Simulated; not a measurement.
NaCl₃: single-point calculation

The run: single-point calculation of NaCl₃ (Pnma, 16 atoms in the cell). Method and program: DFT PBE, scalar-relativistic, plane waves, PAW, no spin polarisation.

The structure derives from a Materials Project entry. It belongs to a series of runs on one base structure; here: structure listed in a database for this formula (Pnma, No. 62). Figures and captions count atoms from 1; the log counts them from 0 in places.

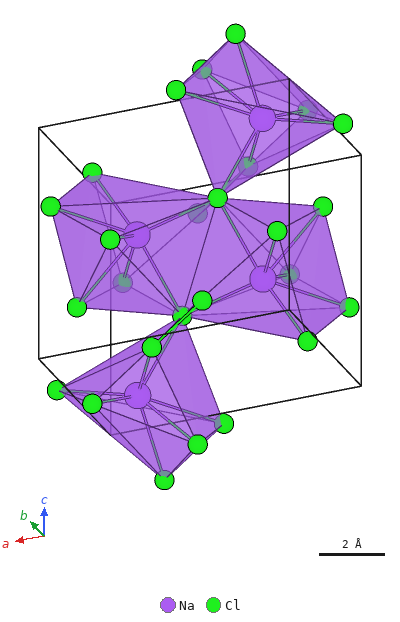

Figure 1. The structure as given in the input (polyhedral view of the cell of the calculation, seen at an oblique angle; polyhedra are completed across the faces of the cell).

Input
```yaml
crystal:
  lattice:
    - [8.41578308, 0.0, 0.0]
    - [0.0, 5.63130285, 0.0]
    - [0.0, 0.0, 8.00036699]
  atoms:
    - { symbol: Na, position: [0.82062723, 0.25, 0.05084515] }
    - { symbol: Na, position: [0.32062723, 0.25, 0.44915485] }
    - { symbol: Na, position: [0.17937277, 0.75, 0.94915485] }
    - { symbol: Na, position: [0.67937277, 0.75, 0.55084515] }
    - { symbol: Cl, position: [0.6424871, 0.25, 0.35775917] }
    - { symbol: Cl, position: [0.1424871, 0.25, 0.14224083] }
    - { symbol: Cl, position: [0.3575129, 0.75, 0.64224083] }
    - { symbol: Cl, position: [0.8575129, 0.75, 0.85775917] }
    - { symbol: Cl, position: [0.58103751, 0.25, 0.78840453] }
    - { symbol: Cl, position: [0.08103751, 0.25, 0.71159547] }
    - { symbol: Cl, position: [0.41896249, 0.75, 0.21159547] }
    - { symbol: Cl, position: [0.91896249, 0.75, 0.28840453] }
    - { symbol: Cl, position: [0.87982486, 0.25, 0.55114007] }
    - { symbol: Cl, position: [0.37982486, 0.25, 0.94885993] }
    - { symbol: Cl, position: [0.12017514, 0.75, 0.44885993] }
    - { symbol: Cl, position: [0.62017514, 0.75, 0.05114007] }
basis:
  ecutwfc: 420
kpoints:
  mp_grid: { grid: [2, 4, 2] }
hamiltonian:
  xc: pbe
scf:
  occupations: { method: gaussian, width: 0.1 }
  lower_state_search: "off"
output:
  forces: true
  stress: true
  eigenvalues: true
```

Machine: 1 thread of Arm Neoverse V1, 24 GiB of memory available, shared host.

Command:
```bash
dft run input.yaml --threads 1 --pin off --max-ram 2560MiB --backend cpu --events-out ev --progress --plain --runs-dir out
```

The program's output
```
Engine: dft, aarch64-unknown-linux-gnu
Pseudopotentials: kind: paw
Pseudopotential: Na, paw, valence charge 9, recommended cutoff 420 eV (normal), Na.paw
Pseudopotential: Cl, paw, valence charge 7, recommended cutoff 420 eV (normal), Cl.paw
Functional definition: PBE
  parameter kappa = 0.804
  parameter beta = 0.06672455060314922
  exchange = pbe_x(kappa = kappa, mu = beta*pi^2/3)
  correlation = pbe_c(beta = beta)
Crystal: 16 atoms, lattice volume = 379.152 Å³
Basis set: ecut = 420 eV, 7409 PW (Γ), exchange–correlation on 120×80×108 points (8 copies of the dense FFT grid, shifted against one another)
Bands: 76, of which v1, the nominal top of the filled ones, is band 60 counted from 1 (59 counted from 0)
Symmetry: 8 space group operations
Space group: Pnma (ITA 62), of the structure as read, at distance tolerance 7.2e-5 Å
k-points: 12 of 16
Non-local potential: Na, projectors of the file, l = 0: 3, l = 1: 2, l = 2: 1
Non-local potential: Cl, projectors of the file, l = 0: 2, l = 1: 2, l = 2: 2
PAW form: soft (Blöchl's): semilocal exchange-correlation on the pseudo side does not see the compensation charge
PAW one-centre angular grid: Na, 110 points (default); XC on 64 Gauss nodes
PAW one-centre angular grid: Cl, 110 points (default); XC on 64 Gauss nodes
Initial density: superposition of atomic densities (neutral atoms: chi_scale 0, normalization atom), corrected by the library's trained network
Initial wavefunctions: pseudopotential atomic-orbital guess
Functional: x = pbe(κ = 0.804, μ = 0.2195149727645171), c = pbe(β = 0.06672455060314922)
SCF iter   1: F=—  HF=-18913.070723 eV  |F-HF|=—  |Δ(HF+E_count)|=         —  Δρ=1.61e-3  dr2=9.13e-3  ethr=1.77e-3  ⟨swp⟩=6.6  Hψ=3846  notcnv=0  defer=51
preconditioner: auto → Resta (q_TF=auto, 2.252 Å⁻¹)  ε∞=3.3  [insulator: Δε(μ)=2.647 eV  Ē_g=11.795 eV  σ=0.100 eV  W_gap=1.00  n_scr=70 (ndim 8)  ℏωp=17.9 eV  f_vac=0.014  D(μ)=0.00/eV (n_scr^D=0)  ε∞_Penn≈3.3]
SCF iter   2: F=—  HF=-18913.066558 eV  |F-HF|=—  |Δ(HF+E_count)|=   4.17e-3  Δρ=6.67e-4  dr2=1.06e-3  ethr=7.61e-6  ⟨swp⟩=2.0  Hψ=1718  notcnv=0  defer=59
SCF iter   3: F=—  HF=-18913.066696 eV  |F-HF|=—  |Δ(HF+E_count)|=   1.38e-4  Δρ=2.61e-4  dr2=2.11e-4  ethr=8.85e-7  ⟨swp⟩=2.8  Hψ=1511  notcnv=0  defer=16
automatic band count: iteration 3 solves 71 bands in place of 76: the levels show a gap, and the empty bands left out lie too high to hold charge; the band table lists the bands solved (type scf.n_extra_bands for more)
SCF iter   4: F=—  HF=-18913.066805 eV  |F-HF|=—  |Δ(HF+E_count)|=   1.09e-4  Δρ=5.28e-5  dr2=1.72e-5  ethr=1.76e-7  ⟨swp⟩=2.8  Hψ=1499  notcnv=0  defer=16
SCF iter   5: F=—  HF=-18913.066782 eV  |F-HF|=—  |Δ(HF+E_count)|=   2.31e-5  Δρ=1.72e-5  dr2=1.56e-6  ethr=1.44e-8  ⟨swp⟩=2.0  Hψ=1144  notcnv=0  defer=16
SCF iter   6: F=—  HF=-18913.066783 eV  |F-HF|=—  |Δ(HF+E_count)|=   8.86e-7  Δρ=5.92e-6  dr2=1.58e-7  ethr=1.30e-9  ⟨swp⟩=2.1  Hψ=1176  notcnv=0  defer=16
SCF iter   7: F=-18913.066783 eV  HF=-18913.066783 eV  |F-HF|=8.73e-9  |Δ(HF+E_count)|=   8.75e-8  Δρ=1.45e-6  dr2=8.11e-9  ethr=8.33e-11  ⟨swp⟩=11.4  Hψ=3606  notcnv=0
SCF 1 converged in 7 iterations: F = -18913.066783 eV  dr2 = 8.11e-9
  greatest PAW one-centre occupation: 0.999 electrons in one spin orbital (limit 2), on the Na atom at site 3 (counted from 0), in its partial waves of l = 0
```

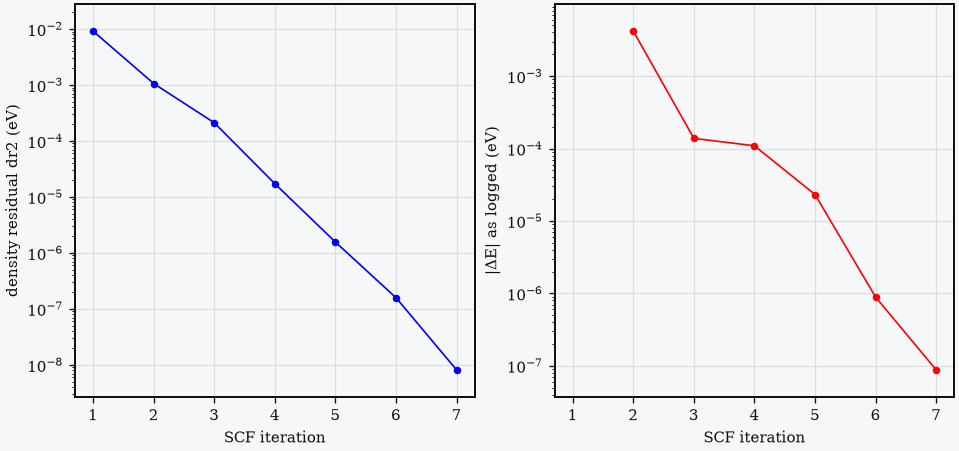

Figure 2. Convergence of the self-consistent field: density residual dr2 and size of the energy change against the SCF iteration. The residual falls at every step.

```
SCF converged after 7 iterations
Free energy (F): -18913.066783 eV
Harris-Foulkes:  -18913.066783 eV  (|F-HF|=8.73e-9)
Internal energy: -18913.066783 eV  (E = F + TS)
E sigma→0 (E₀):  -18913.066783 eV
Fermi energy:    3.046581 eV
--- Per-component energies (eV) ---
  E_band       = -1160.462498
  E_kinetic    = 2410.546654
  E_local      = -8081.150536  (includes V_loc(G=0)·N_el)
  E_nonlocal   = 803.303363
  E_hartree    = 2743.445823
  E_xc         = -1439.625311
  E_vxc        = -1661.997727  (∫ρ·V_xc dr)
  E_paw        = -8960.386871  (= ΣΔE_a)
  E_vpaw       = -118.056682  (= ΣTr[D̂ρ^β])
  E_aug_tail   = 0.000955  (compensation charges beyond the density's cutoff)
  E_ewald      = -6389.200859
  E_smearing   = -0.000000  (= −TS)
  E_closure    = -0.000000  (closes the sum)
  Σ components = -18913.066783   (vs F -18913.066783, Δ=0.00e0)
--- Forces (eV/Å), atoms counted from 1 ---
  atom   1  Na     0.00115896     0.00000000     0.01507591
  atom   2  Na     0.00115896     0.00000000    -0.01507591
  atom   3  Na    -0.00115896     0.00000000    -0.01507591
  atom   4  Na    -0.00115896     0.00000000     0.01507591
  atom   5  Cl     0.03295536    -0.00000000     0.03662725
  atom   6  Cl     0.03295536     0.00000000    -0.03662725
  atom   7  Cl    -0.03295536     0.00000000    -0.03662725
  atom   8  Cl    -0.03295536    -0.00000000     0.03662725
  atom   9  Cl     0.20962116    -0.00000000    -0.15184631
  atom  10  Cl     0.20962116    -0.00000000     0.15184631
  atom  11  Cl    -0.20962116    -0.00000000     0.15184631
  atom  12  Cl    -0.20962116    -0.00000000    -0.15184631
  atom  13  Cl    -0.27865379    -0.00000000    -0.15085399
  atom  14  Cl    -0.27865379    -0.00000000     0.15085399
  atom  15  Cl     0.27865379    -0.00000000     0.15085399
  atom  16  Cl     0.27865379    -0.00000000    -0.15085399
  max |Σ_I F_I| component: 1.11e-16 eV/Å
--- Stress (GPa, compression-positive) ---
        1.472449       0.000000       0.000000
        0.000000       1.177341       0.000000
        0.000000       0.000000       1.335453
  P = ⅓ Tr σ = 1.3284 GPa (13.284 kbar)
--- Band table (eV; the first three rows and the last of 12) ---
  k-point 0: bands = ["-48.1676", "-48.1676", "-48.1675", "-48.1675", "-20.0885", "-20.0881", "-20.0864", "-20.0861", "-20.0788", "-20.0771", "-20.0765", "-20.0765", "-20.0751", "-20.0733", "-20.0716", "-20.0706", "-14.2174", "-14.0094", "-13.9245", "-13.7739", "-11.6256", "-11.5025", "-11.4761", "-11.2245", "-10.5335", "-10.4861", "-10.4380", "-10.3451", "-3.4113", "-3.4046", "-3.0315", "-2.9727", "-1.9007", "-1.4383", "-1.2701", "-1.2512", "-0.9778", "-0.8745", "-0.6025", "-0.4285", "-0.1560", "0.2316", "0.2984", "0.3183", "0.3650", "0.5706", "0.5750", "0.6646", "0.7926", "0.9038", "1.0635", "1.0863", "1.1649", "1.3370", "1.3564", "1.3970", "1.5529", "1.5744", "1.6144", "1.7047", "4.5106", "4.6156", "4.6252", "4.7644", "6.9772", "7.9980", "9.0265", "9.1227", "9.4269", "10.2006", "10.2587"]
  k-point 1: bands = ["-48.1676", "-48.1676", "-48.1675", "-48.1675", "-20.0883", "-20.0883", "-20.0863", "-20.0863", "-20.0777", "-20.0777", "-20.0767", "-20.0767", "-20.0743", "-20.0743", "-20.0710", "-20.0710", "-14.1374", "-14.1374", "-13.8254", "-13.8254", "-11.6122", "-11.6122", "-11.3001", "-11.3001", "-10.5146", "-10.5146", "-10.3898", "-10.3898", "-3.3965", "-3.3965", "-2.9670", "-2.9670", "-1.6939", "-1.6939", "-1.2331", "-1.2331", "-1.0307", "-1.0307", "-0.5121", "-0.5121", "-0.0379", "-0.0379", "0.2305", "0.2305", "0.3222", "0.3222", "0.7484", "0.7484", "0.9865", "0.9865", "1.0425", "1.0425", "1.3384", "1.3384", "1.4385", "1.4385", "1.5869", "1.5869", "1.7177", "1.7177", "4.3754", "4.3754", "4.5977", "4.5977", "7.8952", "7.8952", "8.5428", "8.5428", "9.9485", "9.9485", "10.2882"]
  k-point 2: bands = ["-48.1676", "-48.1676", "-48.1676", "-48.1675", "-20.0885", "-20.0883", "-20.0871", "-20.0868", "-20.0784", "-20.0770", "-20.0767", "-20.0766", "-20.0744", "-20.0729", "-20.0719", "-20.0709", "-14.1734", "-13.9747", "-13.9659", "-13.8080", "-11.6034", "-11.5160", "-11.4421", "-11.2634", "-10.5296", "-10.4962", "-10.4273", "-10.3613", "-3.4112", "-3.4091", "-3.0464", "-3.0073", "-1.8061", "-1.5151", "-1.4314", "-1.4057", "-0.8856", "-0.8491", "-0.5397", "-0.3908", "-0.3201", "0.0540", "0.2999", "0.3799", "0.4647", "0.5097", "0.7509", "0.9100", "0.9193", "0.9942", "1.0118", "1.1110", "1.1643", "1.2386", "1.3408", "1.3431", "1.5007", "1.5852", "1.6341", "1.6702", "4.5315", "4.5994", "4.6526", "4.7502", "7.5203", "8.1394", "9.2547", "9.4203", "9.5459", "9.8394", "10.0242"]
  k-point 11: bands = ["-48.1676", "-48.1676", "-48.1676", "-48.1676", "-20.0881", "-20.0881", "-20.0881", "-20.0881", "-20.0771", "-20.0771", "-20.0771", "-20.0771", "-20.0724", "-20.0724", "-20.0724", "-20.0724", "-13.9827", "-13.9827", "-13.9827", "-13.9827", "-11.4544", "-11.4544", "-11.4544", "-11.4544", "-10.4553", "-10.4553", "-10.4553", "-10.4553", "-3.2254", "-3.2254", "-3.2254", "-3.2254", "-1.6009", "-1.6009", "-1.6009", "-1.6009", "-0.6812", "-0.6812", "-0.6812", "-0.6812", "0.1899", "0.1899", "0.1899", "0.1899", "0.5225", "0.5225", "0.5225", "0.5225", "0.9617", "0.9617", "0.9617", "0.9617", "1.4197", "1.4197", "1.4197", "1.4197", "1.6161", "1.6161", "1.6161", "1.6161", "4.6372", "4.6372", "4.6372", "4.6372", "8.9430", "8.9430", "8.9430", "8.9430", "10.0278", "10.0278", "10.0278"]
```

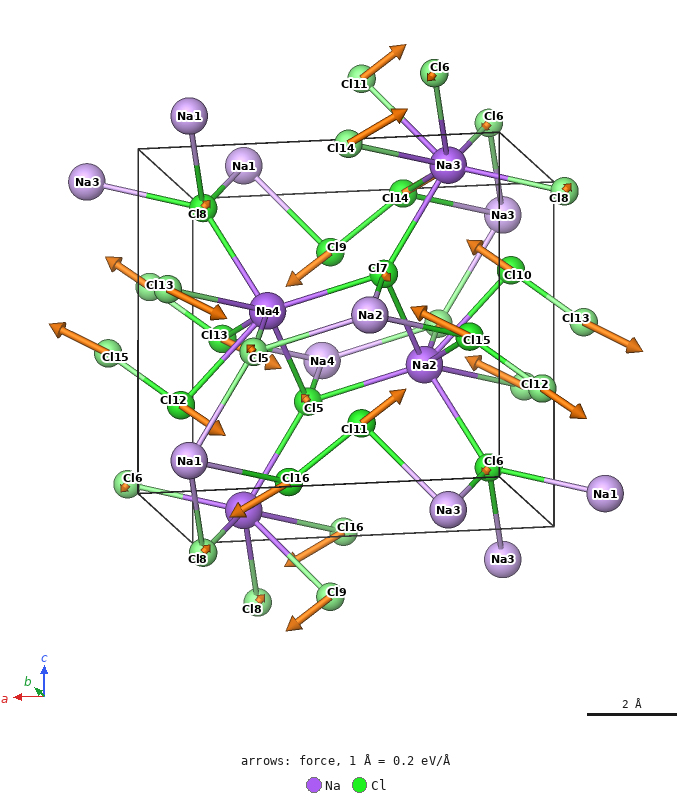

Figure 3. Forces on the atoms as orange arrows (ball-and-stick view of the cell of the calculation, seen at an oblique angle; neighbours outside the cell are drawn fainter; atoms are numbered from 1 in the order of the input); the smallest are left out. The largest act on Cl13, Cl14, Cl15, Cl16 (0.32 eV/Å); Cl9, Cl10, Cl11, Cl12 (0.26 eV/Å). The geometry is not a stationary point of this energy.

Summary

| quantity | value |
| --- | --- |
| outcome | converged |
| space group (tolerance 0.01 Å) | Pnma (62) |
| electrons treated | 120 |
| free energy | −18913.0668 eV |
| Fermi energy | 3.047 eV |
| gap on the k-point mesh | 2.66 eV |
| pressure | 1.33 GPa |
| largest force (length of the vector) | 0.317 eV/Å |
| wall time | 22 s |
| peak memory | 0.65 GiB |
